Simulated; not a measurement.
**ReCl3: one candidate structure**

Aim: relax ReCl3 from this start, structure listed in a database for this formula (R-3m, No. 166), and see where it ends.

Method: DFT PBE, scalar-relativistic, plane waves, PAW.

## (1) The structure to begin with

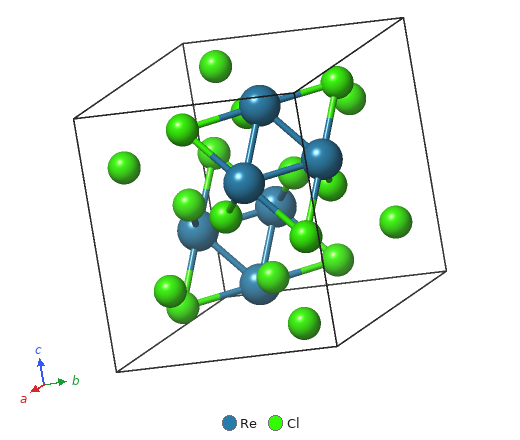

Start, viewed slightly off an axis; rhenium blue, chlorine green.

Coordinates:

```
Re Cl
1.0
     5.14599    2.97104    7.20737
    -5.14599    2.97104    7.20737
     0.00000   -5.94207    7.20737
Re Cl
6 18
Direct
  0.35548 0.35548 0.11964
  0.35548 0.11964 0.35548
  0.11964 0.35548 0.35548
  0.88036 0.64452 0.64452
  0.64452 0.64452 0.88036
  0.64452 0.88036 0.64452
  0.12213 0.12213 0.59105
  0.12213 0.59105 0.12213
  0.59105 0.12213 0.12213
  0.40895 0.87787 0.87787
  0.87787 0.87787 0.40895
  0.87787 0.40895 0.87787
  0.50918 0.82729 0.50918
  0.50918 0.50918 0.82729
  0.82729 0.50918 0.50918
  0.17271 0.49082 0.49082
  0.49082 0.17271 0.49082
  0.49082 0.49082 0.17271
  0.71961 0.03606 0.71961
  0.71961 0.71961 0.03606
  0.03606 0.71961 0.71961
  0.96394 0.28039 0.28039
  0.28039 0.96394 0.28039
  0.28039 0.28039 0.96394
```

## (2) Quick check of gap, pressure and forces

File input.yaml:

```yaml
crystal:
  lattice:
    - [5.1459864351, 2.9710366536, 7.2073742321]
    - [-5.1459864351, 2.9710366536, 7.2073742321]
    - [0.0, -5.9420733071, 7.2073742321]
  atoms:
    - { symbol: Re, position: [0.35547831, 0.35547831, 0.11963573], spin: 1.0 }
    - { symbol: Re, position: [0.35547831, 0.11963573, 0.35547831], spin: 1.0 }
    - { symbol: Re, position: [0.11963573, 0.35547831, 0.35547831], spin: 1.0 }
    - { symbol: Re, position: [0.88036427, 0.64452169, 0.64452169], spin: 1.0 }
    - { symbol: Re, position: [0.64452169, 0.64452169, 0.88036427], spin: 1.0 }
    - { symbol: Re, position: [0.64452169, 0.88036427, 0.64452169], spin: 1.0 }
    - { symbol: Cl, position: [0.12213236, 0.12213236, 0.59105477] }
    - { symbol: Cl, position: [0.12213236, 0.59105477, 0.12213236] }
    - { symbol: Cl, position: [0.59105477, 0.12213236, 0.12213236] }
    - { symbol: Cl, position: [0.40894523, 0.87786764, 0.87786764] }
    - { symbol: Cl, position: [0.87786764, 0.87786764, 0.40894523] }
    - { symbol: Cl, position: [0.87786764, 0.40894523, 0.87786764] }
    - { symbol: Cl, position: [0.50917745, 0.82729238, 0.50917745] }
    - { symbol: Cl, position: [0.50917745, 0.50917745, 0.82729238] }
    - { symbol: Cl, position: [0.82729238, 0.50917745, 0.50917745] }
    - { symbol: Cl, position: [0.17270762, 0.49082255, 0.49082255] }
    - { symbol: Cl, position: [0.49082255, 0.17270762, 0.49082255] }
    - { symbol: Cl, position: [0.49082255, 0.49082255, 0.17270762] }
    - { symbol: Cl, position: [0.71960898, 0.03606131, 0.71960898] }
    - { symbol: Cl, position: [0.71960898, 0.71960898, 0.03606131] }
    - { symbol: Cl, position: [0.03606131, 0.71960898, 0.71960898] }
    - { symbol: Cl, position: [0.96393869, 0.28039102, 0.28039102] }
    - { symbol: Cl, position: [0.28039102, 0.96393869, 0.28039102] }
    - { symbol: Cl, position: [0.28039102, 0.28039102, 0.96393869] }
basis:
  ecutwfc: 420
kpoints:
  mp_grid: { grid: [3, 3, 3] }
hamiltonian:
  xc: pbe
scf:
  occupations: { method: gaussian, width: 0.1 }
  lower_state_search: "off"
output:
  forces: true
  stress: true
  eigenvalues: true
  populations: true
magnetization:
  spin_polarized: true
```

Command:

```console
dft run input.yaml --threads 4 --pin off --max-ram 10240MiB --backend cpu --events-out ev --progress --plain --runs-dir out
```

Output (excerpt; [...] marks lines left out):

```text
Warning: RAYON_NUM_THREADS=4 ignored (pool sized by the plan → 4); use --threads N
[...]
Pseudopotentials: kind: paw
Pseudopotential: Re, paw, valence charge 15, recommended cutoff 420 eV (normal), Re.paw
Pseudopotential: Cl, paw, valence charge 7, recommended cutoff 420 eV (normal), Cl.paw
Functional definition: PBE
[...]
Crystal: 24 atoms, lattice volume = 661.158 Å³
Basis set: ecut = 420 eV, 12907 PW (Γ), exchange–correlation on 128×128×128 points (8 copies of the dense FFT grid, shifted against one another)
Bands: 135, of which v1, the nominal top of the filled ones, is band 108 counted from 1 (107 counted from 0)
Symmetry: 12 space group operations
Space group: R-3m (ITA 166), of the structure as read, at distance tolerance 8.7e-5 Å
Magnetic group: BNS 166.97 (UNI 1327), of the structure as read, at distance tolerance 8.7e-5 Å
k-points: 6 of 27
[...]
WARN: the starting moments were not kept: the SCF closed with an absolute magnetisation of 3.7e-5 μB, where they sum to 6 μB in size (6 sites). That is at most 0.1 of that sum. Measured as dr2_m measures the in/out step, that magnetisation stands 2.0e-11 eV from none, at or under the [...]
--- Löwdin populations: 24 sites ---
  site symbol       q [e]    m [muB]
     0     Re     14.1806     0.0000
     1     Re     14.1806     0.0000
     2     Re     14.1806     0.0000
     3     Re     14.1806     0.0000
     4     Re     14.1806     0.0000
     5     Re     14.1806     0.0000
     6     Cl      7.1548    -0.0000
     7     Cl      7.1548    -0.0000
     8     Cl      7.1548    -0.0000
     9     Cl      7.1548    -0.0000
    10     Cl      7.1548    -0.0000
    11     Cl      7.1548    -0.0000
    12     Cl      7.2489    -0.0000
    13     Cl      7.2489    -0.0000
    14     Cl      7.2489    -0.0000
    15     Cl      7.2489    -0.0000
    16     Cl      7.2489    -0.0000
    17     Cl      7.2489    -0.0000
    18     Cl      7.1945    -0.0000
    19     Cl      7.1945    -0.0000
    20     Cl      7.1945    -0.0000
    21     Cl      7.1945    -0.0000
    22     Cl      7.1945    -0.0000
    23     Cl      7.1945    -0.0000
  spilling = 0.006144 (of n_electrons = 216.000000)
```

Wall time 18 s (4 threads of Intel Xeon 6975P-C (Granite Rapids), shared host); peak memory 2.4 GiB.

Per atom:

```tsv
atom	Löwdin electrons
Re1	14.18
Re2	14.18
Re3	14.18
Re4	14.18
Re5	14.18
Re6	14.18
Cl7	7.16
Cl8	7.16
Cl9	7.16
Cl10	7.16
Cl11	7.16
Cl12	7.16
Cl13	7.25
Cl14	7.25
Cl15	7.25
Cl16	7.25
Cl17	7.25
Cl18	7.25
Cl19	7.19
Cl20	7.19
Cl21	7.19
Cl22	7.19
Cl23	7.19
Cl24	7.19
```

The Löwdin counts miss 1.32 of the 216 electrons, which the atomic orbitals do not span, so they are no charges.

The probe gives pressure 1.0 GPa, largest force 0.24 eV/Å, gap on this mesh 1.02 eV. By this gap the next run takes a mesh of 6×6×6 and a smearing of 0.02 eV.

(Continued in part 2 of 3.)
